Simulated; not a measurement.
# C3H9AlSi: inputs that go wrong

Aim: try 3 inputs for C3H9AlSi as typed, read how each ends, and find what has to change.

Method: the settings change from run to run; program: unnamed code, Gaussian basis.

## Step 1: The relaxed structure

The geometry comes from an earlier relaxation with PBE0-D4 in a triple-zeta def2 set; it is a stationary point, not always the lowest conformer.

SMILES `C=C(C)[SiH2][AlH2]`, 14 atoms, charge 0, spin multiplicity 1.

Atoms are counted from 1 here; the program's logs count them from 0.

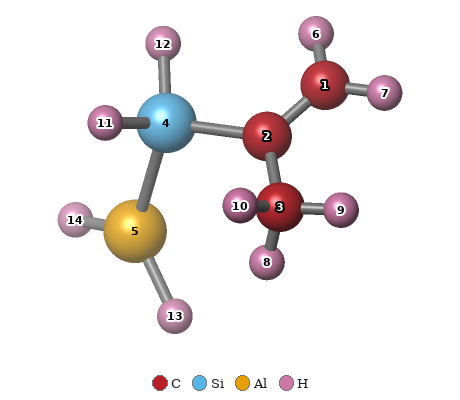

The structure; carbon red, silicon blue, aluminium amber, hydrogen pink; atoms are numbered from 1 in the order of the file.

## Step 2: Input 1

The input, in.yaml:

```yaml
crystal:
  periodic: [false, false, false]
  atoms:
    - {symbol: C, position_ang: [-0.384774, 1.516777, 1.208544]}
    - {symbol: C, position_ang: [-0.121338, 0.537338, 0.791520]}
    - {symbol: C, position_ang: [1.467391, 0.077701, 0.891974]}
    - {symbol: Si, position_ang: [-1.204010, -0.823770, -0.078692]}
    - {symbol: Al, position_ang: [-0.621730, -0.985694, -2.464751]}
    - {symbol: H, position_ang: [-1.478932, 1.976313, 0.895800]}
    - {symbol: H, position_ang: [0.095441, 2.374056, 2.018214]}
    - {symbol: H, position_ang: [1.730244, -0.203123, -0.029418]}
    - {symbol: H, position_ang: [1.996440, 0.496701, 1.498659]}
    - {symbol: H, position_ang: [1.742381, -1.017731, 1.715501]}
    - {symbol: H, position_ang: [-1.038735, -1.875828, 0.531364]}
    - {symbol: H, position_ang: [-2.628671, -0.091963, 0.050101]}
    - {symbol: H, position_ang: [0.974103, -0.816520, -3.021214]}
    - {symbol: H, position_ang: [-1.696456, -1.152083, -3.760430]}
basis:
  gaussian: {orbitals: def2-TZVPD}
hamiltonian: {xc: {name: HF}}
correlation: {method: mp2, frozen_orbitals: {C: 9}}
```

Launch:

```console
dft run in.yaml --threads 4 --pin off --events-out ev --progress --plain --max-ram 10444MiB
```

Log:

```text
Functional definition: HF
  name "HF"
  cite "Fock, Z. Phys. 61, 126 (1930) doi:10.1007/BF01340294"
  parent pbe
  exchange = exact_x
  correlation = 0
Error: "frozen_orbitals" has no count for Si
```

It took 0.05 s on 4 threads of AMD EPYC 9R45, shared host.

What is wrong: The program refused the input. Frozen orbitals are typed for one element alone, and the program wants a count for each. Its coordinates are also moved off the relaxed structure (shortest distance 0.91 Å, against 1.09 Å), and have to be restored too. To mend it, leave frozen_orbitals out, or give every element a count that its core really has.

## Step 3: Input 2

The input, in.yaml:

```yaml
crystal:
  periodic: [false, false, false]
  atoms:
    - {symbol: C, position_ang: [-1.241459, 3.743753, 3.310049]}
    - {symbol: C, position_ang: [0.226240, 0.869347, 1.133036]}
    - {symbol: C, position_ang: [3.397839, -0.141492, 1.756204]}
    - {symbol: Si, position_ang: [-2.154330, -2.183907, -0.084326]}
    - {symbol: Al, position_ang: [-0.877723, -2.563046, -5.332243]}
    - {symbol: H, position_ang: [-3.123242, 3.966947, 2.536463]}
    - {symbol: H, position_ang: [0.190373, 5.064584, 4.295548]}
    - {symbol: H, position_ang: [4.418848, -0.674779, -0.116666]}
    - {symbol: H, position_ang: [4.854969, 1.292214, 3.097321]}
    - {symbol: H, position_ang: [3.279469, -2.332457, 3.216463]}
    - {symbol: H, position_ang: [-3.008067, -4.685573, 1.179126]}
    - {symbol: H, position_ang: [-5.573334, 0.057973, -0.609046]}
    - {symbol: H, position_ang: [2.697153, -1.947897, -6.207417]}
    - {symbol: H, position_ang: [-3.827584, -2.559255, -8.617472]}
basis:
  gaussian: {orbitals: pcseg-2}
hamiltonian: {xc: {name: r2SCAN0}, dispersion: d3bj}
scf: {lower_state_search: off}
output: {forces: true}
```

The command is unchanged.

Log, shortened:

```text
Warning: the engine holds no damping parameters fitted to this dispersion correction and functional, so the run takes those fitted to r2scan0 beside the three-body term, which d3bj leaves out (hamiltonian.dispersion, under Limitations)
Functional definition: r2SCAN0
  name "r2SCAN0"
  cite "Bursch, Neugebauer, Ehlert & Grimme, J. Chem. Phys. 156, 134105 (2022) doi:10.1063/5.0086040"
  cite "Furness, Kaplan, Ning, Perdew & Sun, J. Phys. Chem. Lett. 11, 8208 (2020) doi:10.1021/acs.jpclett.0c02405"
  cite "Furness, Kaplan, Ning, Perdew & Sun, J. Phys. Chem. Lett. 11, 9248 (2020) doi:10.1021/acs.jpclett.0c03077"
  parent r2scan
[...]
1517 factors; their error is unknown
[...]
mean field -17670.63089778 eV, -649.3837079096 hartree, gradient 2.7e-6 eV, S^2 0.000000; 0 other end points of the search recorded, 0 dependent functions left out
[...]
reference -17670.63093110 eV, -649.3837091342 hartree; 27, 27 occupied and 257, 257 virtual orbitals, 1517 factors
[...]
Atom 4 at    -0.877723    -2.563046    -5.332243 Å, force     0.526753     0.127897    -0.404355 eV/Å
Atom 5 at    -3.123242     3.966947     2.536463 Å, force     2.869131     0.303225     1.357177 eV/Å
Atom 6 at     0.190373     5.064584     4.295548 Å, force    -2.204491    -1.194902    -1.279131 eV/Å
Atom 7 at     4.418848    -0.674779    -0.116666 Å, force    -1.224867     0.712405     2.445612 eV/Å
Atom 8 at     4.854969     1.292214     3.097321 Å, force    -1.246328    -1.296498    -1.299136 eV/Å
Atom 9 at     3.279469    -2.332457     3.216463 Å, force     0.048486     1.188922    -0.852995 eV/Å
Atom 10 at    -3.008067    -4.685573     1.179126 Å, force     0.578861     1.717872    -0.800464 eV/Å
Atom 11 at    -5.573334     0.057973    -0.609046 Å, force     0.544933    -0.361029     0.089083 eV/Å
Atom 12 at     2.697153    -1.947897    -6.207417 Å, force    -0.691843    -0.120349     0.186986 eV/Å
Atom 13 at    -3.827584    -2.559255    -8.617472 Å, force     0.173605    -0.003588     0.220085 eV/Å
Dipole moment:    -0.649333    -0.430706    -0.872825 e Å
Checks for a lower state left out: stability, starts, cluster_reference, orbital_swaps, neighbouring_geometries, increment
```

Run time: 2.4 s. Hardware: 4 threads of AMD EPYC 9R45, shared host; peak memory 0.61 GiB.

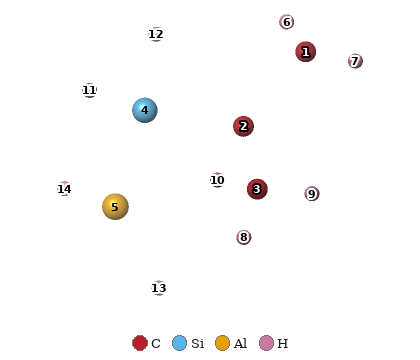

The geometry of this input.

**Diagnosis.** The run converged, but a converged run isn't a right one. The geometry is stretched to more than twice its size. The shortest distance is 2.05 Å (C1–H6), against 1.09 Å in the relaxed molecule. Its coordinates are also moved off the relaxed structure (shortest distance 2.05 Å, against 1.09 Å), and have to be restored too. Its energy is no property of the relaxed molecule. To mend it, use the relaxed coordinates.

## Step 4: Input 3

The input, in.yaml:

```yaml
crystal:
  periodic: [false, false, false]
  atoms:
    - {symbol: C, position_ang: [-0.370317, 1.593729, 1.264991]}
    - {symbol: C, position_ang: [0.053191, 0.425194, 0.785007]}
    - {symbol: C, position_ang: [1.474242, -0.026497, 0.939240]}
    - {symbol: Si, position_ang: [-1.125333, -0.687365, -0.162223]}
    - {symbol: Al, position_ang: [-0.450713, -0.902806, -2.518293]}
    - {symbol: H, position_ang: [-1.399353, 1.921945, 1.160569]}
    - {symbol: H, position_ang: [0.302671, 2.268910, 1.790399]}
    - {symbol: H, position_ang: [1.942309, -0.204101, -0.034901]}
    - {symbol: H, position_ang: [2.074550, 0.712118, 1.476401]}
    - {symbol: H, position_ang: [1.526747, -0.973370, 1.486229]}
    - {symbol: H, position_ang: [-1.108341, -2.052058, 0.454497]}
    - {symbol: H, position_ang: [1.078895, -0.723131, -2.923104]}
    - {symbol: H, position_ang: [1.078895, -0.723131, -2.923104]}
    - {symbol: H, position_ang: [-1.500062, -1.226480, -3.668941]}
basis:
  gaussian: {orbitals: def2-TZVPD, final_grid: {core_spheres: 5, valence_spheres: 4, degree: 11}}
hamiltonian: {xc: {name: HF}}
scf: {lower_state_search: off}
output: {forces: true}
```

Same command.

Log:

```text
Error: two nuclei lie on one point
```

Run time: 0.05 s. Hardware: 4 threads of AMD EPYC 9R45, shared host.

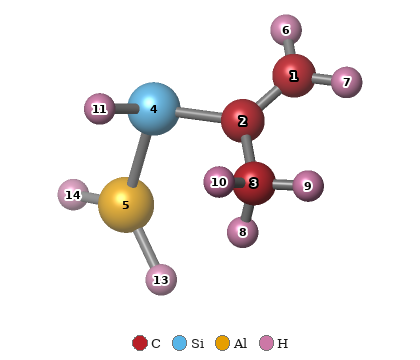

The geometry of this input.

**Diagnosis.** The program refused the input. One atom was put on top of another. The shortest distance is 0.00 Å (H12–H13), against 1.09 Å in the relaxed molecule. To mend it, restore the atom's position.

## Step 5: Summary

| input | level | ended | cause | time |
| --- | --- | --- | --- | --- |
| 1 | MP2/def2-TZVPD | refused | frozen orbitals are typed for one element alone, and the program wants a count for each | 0.05 s |
| 2 | r2SCAN0/pcseg-2 | converged | the geometry is stretched to more than twice its size | 2.4 s |
| 3 | HF/def2-TZVPD | refused | one atom was put on top of another | 0.05 s |

**Reading.** 2 refused, 1 converged. A refusal costs next to no computing time. The dangerous case is the input that converges on a wrong geometry, charge, spin, basis or grid: often only a look at the input shows it.
